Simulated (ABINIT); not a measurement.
**Run report: SrC$_{2}$, Bethe–Salpeter calculation (part 1 of 2)**

- system: SrC$_{2}$ (I4/mmm, 3 atoms in the cell)
- method: Kohn-Sham DFT of a periodic cell, LDA, PseudoDojo NC SR LDA v0.4.1 standard, BSE, no spin polarisation (ABINIT 10.8.3)

The structure derives from an entry of the Crystallography Open Database.

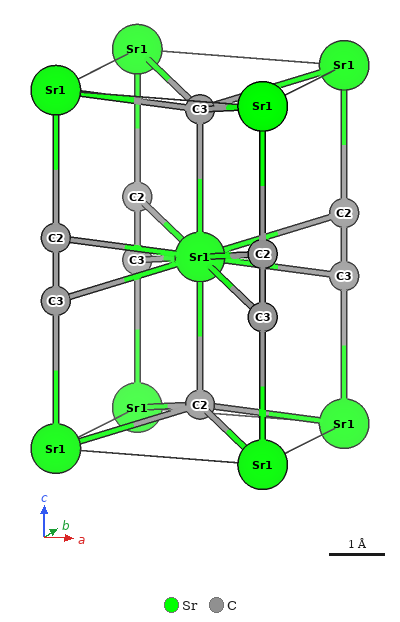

Figure 1. The structure (ball-and-stick view of the cell 2 times as large as that of the calculation, set on its symmetry axes, seen slightly off an axis; atoms are numbered from 1 in the order of the input). An atom can appear more than once, as a periodic image.

## Input
```
ndtset 3

pp_dirpath "./"
pseudos "Sr.upf, C.upf"

acell 8.431741389 8.431741389 8.431741389
rprim
    -0.4610494936     0.4610494936     0.7581996630
     0.4610494936    -0.4610494936     0.7581996630
     0.4610494936     0.4610494936    -0.7581996630
ntypat 2
znucl 38 6
natom 3
typat 1 2 2
xred
            0.0            0.0            0.0
   0.5880000000   0.5880000000            0.0
   0.4120000000   0.4120000000            0.0

ecut 31.0

kptopt 1
ngkpt 5 5 5
nshiftk 1
shiftk 0.11 0.21 0.31
chksymbreak 0
istwfk *1

ixc 7

occopt 1

nstep 80
diemac 6.0

iomode 3
prteig 0
prtebands 0

nband1 9
tolvrs1 1.0e-12
prtden1 1
prtwf1 0
ngkpt1 5 5 5
nshiftk1 1
shiftk1 0.0 0.0 0.0

iscf2 -2
getden2 1
nband2 18
nbdbuf2 4
tolwfr2 1.0e-12
nstep2 120
prtden2 0

optdriver3 99
getwfk3 2
getden3 1
bs_calctype3 1
mbpt_sciss3 0.0 eV
bs_exchange_term3 1
bs_coulomb_term3 21
mdf_epsinf3 3.46
bs_coupling3 0
bs_algorithm3 1
bs_loband3 7
nband3 12
ecutwfn3 25.0
ecuteps3 3.0
bs_freq_mesh3 0.0 11.0 0.05 eV
zcut3 0.2 eV
inclvkb3 2
```

Hardware: 1 thread of Arm Neoverse V1, 24 GiB of memory available, shared host.

Launched with:
```bash
abinit run.abi > log 2>&1
```

## What the program printed
```
.Version 10.8.3 of ABINIT
 DATASET    1 : space group I4/m m m (#139); Bravais tI (body-center tetrag.)
================================================================================
 Values of the parameters that define the memory need for DATASET  1.
     intxc =       0    ionmov =       0      iscf =       7    lmnmax =       6
     lnmax =       6     mgfft =      45  mpssoang =       3    mqgrid =    3001
     natom =       3  nloc_mem =       1    nspden =       1   nspinor =       1
    nsppol =       1      nsym =      16    n1xccc =    2501    ntypat =       2
    occopt =       1   xclevel =       1
       mpw =        3202          nfft =       91125          nkpt =          18
================================================================================
================================================================================

 DATASET    2 : space group I4/m m m (#139); Bravais tI (body-center tetrag.)
================================================================================
 Values of the parameters that define the memory need for DATASET  2.
     intxc =       0    ionmov =       0      iscf =      -2    lmnmax =       6
     lnmax =       6     mgfft =      45  mpssoang =       3    mqgrid =    3001
     natom =       3  nloc_mem =       1    nspden =       1   nspinor =       1
    nsppol =       1      nsym =      16    n1xccc =    2501    ntypat =       2
    occopt =       1   xclevel =       1
       mpw =        3206          nfft =       91125          nkpt =         125
================================================================================
================================================================================

 DATASET    3 : space group I4/m m m (#139); Bravais tI (body-center tetrag.)
================================================================================
 Values of the parameters that define the memory need for DATASET  3.
     intxc =       0    ionmov =       0      iscf =       7    lmnmax =       6
     lnmax =       6     mgfft =      40  mpssoang =       3    mqgrid =    3001
     natom =       3  nloc_mem =       1    nspden =       1   nspinor =       1
    nsppol =       1      nsym =      16    n1xccc =    2501    ntypat =       2
    occopt =       1   xclevel =       1
       mpw =        2338          nfft =       64000          nkpt =         125
================================================================================
================================================================================

--------------------------------------------------------------------------------
------------- Echo of variables that govern the present computation ------------
--------------------------------------------------------------------------------
 -outvars: echo values of preprocessed input variables --------
            acell      8.4317413890E+00  8.4317413890E+00  8.4317413890E+00 Bohr
              amu      8.76200000E+01  1.20110000E+01
     bs_algorithm1          2
     bs_algorithm2          2
     bs_algorithm3          1
  bs_coulomb_term1         11
  bs_coulomb_term2         11
  bs_coulomb_term3         21
     bs_freq_mesh1     0.00000000E+00  0.00000000E+00  3.67493222E-04 Hartree
     bs_freq_mesh2     0.00000000E+00  0.00000000E+00  3.67493222E-04 Hartree
     bs_freq_mesh3     0.00000000E+00  4.04242544E-01  1.83746611E-03 Hartree
        bs_loband1          0
        bs_loband2          0
        bs_loband3          7
      chksymbreak           0
           diemac      6.00000000E+00
             ecut1     3.10000000E+01 Hartree
             ecut2     3.10000000E+01 Hartree
             ecut3     2.50000000E+01 Hartree
          ecuteps1     0.00000000E+00 Hartree
          ecuteps2     0.00000000E+00 Hartree
          ecuteps3     3.00000000E+00 Hartree
          ecutwfn1     0.00000000E+00 Hartree
          ecutwfn2     0.00000000E+00 Hartree
          ecutwfn3     2.50000000E+01 Hartree
           getden1          0
           getden2          1
           getden3          1
           getwfk1          0
           getwfk2          0
           getwfk3          2
             iscf1          7
             iscf2         -2
             iscf3          7
              ixc           7
           jdtset        1    2    3
                       outvar_i_n : Printing only first  50 k-points.
         kptrlatt        5    0    0      0    5    0      0    0    5
          kptrlen      3.88745010E+01
       mdf_epsinf1     0.00000000E+00
       mdf_epsinf2     0.00000000E+00
       mdf_epsinf3     3.46000000E+00
            natom           3
            nband1          9
            nband2         18
            nband3         12
           nbdbuf1          0
           nbdbuf2          4
           nbdbuf3          0
           ndtset           3
            ngfft1         45      45      45
            ngfft2         45      45      45
            ngfft3         40      40      40
             nkpt1         18
             nkpt2        125
             nkpt3        125
           npweps1          0
           npweps2          0
           npweps3         89
            nstep1         80
            nstep2        120
            nstep3         80
             nsym          16
           ntypat           2
        optdriver1          0
        optdriver2          0
        optdriver3         99
           prtden1          1
           prtden2          0
           prtden3          1
        prtebands           0
           prteig           0
            prtwf1          0
            prtwf2          1
            prtwf3          1
            rprim     -4.6104949360E-01  4.6104949360E-01  7.5819966300E-01
                       4.6104949360E-01 -4.6104949360E-01  7.5819966300E-01
                       4.6104949360E-01  4.6104949360E-01 -7.5819966300E-01
           shiftk1     0.00000000E+00  0.00000000E+00  0.00000000E+00
           shiftk2     1.10000000E-01  2.10000000E-01  3.10000000E-01
           shiftk3     1.10000000E-01  2.10000000E-01  3.10000000E-01
          spgroup         139
           tolvrs1     1.00000000E-12
           tolvrs2     0.00000000E+00
           tolvrs3     0.00000000E+00
           tolwfr1     0.00000000E+00
           tolwfr2     1.00000000E-12
           tolwfr3     0.00000000E+00
            typat      1  2  2
                       outvars : Printing only first  50 k-points.
           xangst      0.0000000000E+00  0.0000000000E+00  0.0000000000E+00
                      -1.9414906822E-17 -9.8603444011E-18  3.9784079973E+00
                      -5.4790142861E-18 -1.5033576707E-17  2.7875919981E+00
            xcart      0.0000000000E+00  0.0000000000E+00  0.0000000000E+00
                      -3.6688856653E-17 -1.8633350425E-17  7.5181015321E+00
                      -1.0353836441E-17 -2.8409342669E-17  5.2677854272E+00
             xred      0.0000000000E+00  0.0000000000E+00  0.0000000000E+00
                       5.8800000000E-01  5.8800000000E-01 -7.1154877478E-18
                       4.1200000000E-01  4.1200000000E-01 -4.9856818913E-18
             zcut1     3.67493260E-03 Hartree
             zcut2     3.67493260E-03 Hartree
             zcut3     7.34986444E-03 Hartree
            znucl       38.00000    6.00000

================================================================================

 chkinp: Checking input parameters for consistency, jdtset=   1.

 chkinp: Checking input parameters for consistency, jdtset=   2.

 chkinp: Checking input parameters for consistency, jdtset=   3.

================================================================================
== DATASET  1 ==================================================================

--- !DatasetInfo
iteration_state: {dtset: 1, }
dimensions: {natom: 3, nkpt: 18, mband: 9, nsppol: 1, nspinor: 1, nspden: 1, mpw: 3202, }
cutoff_energies: {ecut:  31.0, pawecutdg:  -1.0, }
electrons: {nelect:   1.80000000E+01, charge:   0.00000000E+00, occopt:   1.00000000E+00, tsmear:   1.00000000E-02, }
meta: {optdriver: 0, ionmov: 0, optcell: 0, iscf: 7, paral_kgb: 0, }
...

 Exchange-correlation functional for the present dataset will be:
  LDA: Perdew-Wang 92 LSD fit to Ceperley-Alder data - ixc=7
  J.P.Perdew and Y.Wang, PRB 45, 13244 (1992)

 Real(R)+Recip(G) space primitive vectors, cartesian coordinates (Bohr,Bohr^-1):
 R(1)= -3.8874501  3.8874501  6.3929435  G(1)=  0.0000000  0.1286190  0.0782112
 R(2)=  3.8874501 -3.8874501  6.3929435  G(2)=  0.1286190  0.0000000  0.0782112
 R(3)=  3.8874501  3.8874501 -6.3929435  G(3)=  0.1286190  0.1286190  0.0000000
 Unit cell volume ucvol=  3.8644751E+02 bohr^3
 Angles (23,13,12)=  1.25090300E+02  1.25090300E+02  8.13885196E+01 degrees

 getcut: wavevector=  0.0000  0.0000  0.0000  ngfft=  45  45  45
         ecut(hartree)=     31.000   => boxcut(ratio)=   2.08314

--- Pseudopotential description ------------------------------------------------
- pspini: atom type   1  psp file is ./Sr.upf
  38.00000  10.00000  180309                  znucl, zion, pspdat
12 -1012 2 -1 1812                            pspcod,pspxc,lmax,lloc,mmax
     nproj     2     2     2

- pspini: atom type   2  psp file is ./C.upf
   6.00000   4.00000  180309                  znucl, zion, pspdat
12 -1012 1 -1 1234                            pspcod,pspxc,lmax,lloc,mmax
     nproj     2     2     0

   3.76609279E+02                                ecore*ucvol(ha*bohr**3)
--------------------------------------------------------------------------------

================================================================================

--- !BeginCycle
iteration_state: {dtset: 1, }
solver: {iscf: 7, nstep: 80, nline: 4, wfoptalg: 0, }
tolerances: {tolvrs: 1.00E-12, }
...

     iter   Etot(hartree)      deltaE(h)  residm     vres2
 ETOT  1  -46.110755252660    -4.611E+01 4.130E-02 1.403E+03
 ETOT  2  -46.225130323596    -1.144E-01 3.019E-04 5.694E+02
 ETOT  3  -46.309315173728    -8.418E-02 1.818E-03 6.805E+00
 ETOT  4  -46.310216289189    -9.011E-04 2.579E-05 1.275E-01
 ETOT  5  -46.310229985607    -1.370E-05 7.865E-07 9.531E-04
 ETOT  6  -46.310230080072    -9.447E-08 1.195E-08 3.096E-05
 ETOT  7  -46.310230083017    -2.945E-09 6.925E-10 2.847E-06
 ETOT  8  -46.310230083355    -3.381E-10 4.986E-11 9.748E-08
 ETOT  9  -46.310230083369    -1.438E-11 1.463E-12 2.114E-09
 ETOT 10  -46.310230083368     1.371E-12 1.113E-13 1.111E-10
 ETOT 11  -46.310230083369    -7.034E-13 5.149E-15 8.103E-13

 At SCF step   11       vres2   =  8.10E-13 < tolvrs=  1.00E-12 =>converged.

 Cartesian components of stress tensor (hartree/bohr^3)
  sigma(1 1)=  1.77589949E-04  sigma(3 2)=  0.00000000E+00
  sigma(2 2)=  1.77589949E-04  sigma(3 1)=  0.00000000E+00
  sigma(3 3)= -4.99285542E-04  sigma(2 1)=  0.00000000E+00

--- !ResultsGS
iteration_state: {dtset: 1, }
comment   : Summary of ground state results
lattice_vectors:
- [ -3.8874501,   3.8874501,   6.3929435, ]
- [  3.8874501,  -3.8874501,   6.3929435, ]
- [  3.8874501,   3.8874501,  -6.3929435, ]
lattice_lengths: [   8.43174,    8.43174,    8.43174, ]
lattice_angles: [125.090, 125.090,  81.389, ] # degrees, (23, 13, 12)
lattice_volume:   3.8644751E+02
convergence: {deltae: -7.034E-13, res2:  8.103E-13, residm:  5.149E-15, diffor: null, }
etotal    :  -4.63102301E+01
entropy   :   0.00000000E+00
fermie    :   1.08643431E-01
cartesian_stress_tensor: # hartree/bohr^3
- [  1.77589949E-04,   0.00000000E+00,   0.00000000E+00, ]
- [  0.00000000E+00,   1.77589949E-04,   0.00000000E+00, ]
- [  0.00000000E+00,   0.00000000E+00,  -4.99285542E-04, ]
pressure_GPa:   1.4132E+00
xred      :
- [  0.0000E+00,   0.0000E+00,   0.0000E+00, Sr]
- [  5.8800E-01,   5.8800E-01,  -7.1155E-18,  C]
- [  4.1200E-01,   4.1200E-01,  -4.9857E-18,  C]
cartesian_forces: # hartree/bohr
- [  9.38578897E-18,   4.75985971E-18,   4.62592927E-18, ]
- [  1.02555088E-17,   5.62957951E-18,   1.22532691E-01, ]
- [ -1.96412978E-17,  -1.03894392E-17,  -1.22532691E-01, ]
force_length_stats: {min:   1.14955870E-17, max:   1.22532691E-01, mean:   8.16884608E-02, }
...

 Integrated electronic density in atomic spheres:
 ------------------------------------------------
 Atom  Sphere_radius  Integrated_density
    1        2.00000          6.73154407
    2        2.00000          4.36910953
    3        2.00000          4.36910953
================================================================================

 ----iterations are completed or convergence reached----

 Mean square residual over all n,k,spin=   11.176E-17; max=  51.490E-16
 reduced coordinates (array xred) for    3 atoms
       0.000000000000      0.000000000000      0.000000000000
       0.588000000000      0.588000000000     -0.000000000000
       0.412000000000      0.412000000000     -0.000000000000
 rms dE/dt=  6.3960E-01; max dE/dt=  7.8334E-01; dE/dt below (all hartree)
    1       0.000000000000      0.000000000000      0.000000000000
    2      -0.783344569582     -0.783344569582      0.783344569582
    3       0.783344569582      0.783344569582     -0.783344569582

 cartesian coordinates (angstrom) at end:
    1      0.00000000000000     0.00000000000000     0.00000000000000
    2     -0.00000000000000    -0.00000000000000     3.97840799732214
    3     -0.00000000000000    -0.00000000000000     2.78759199812368
```
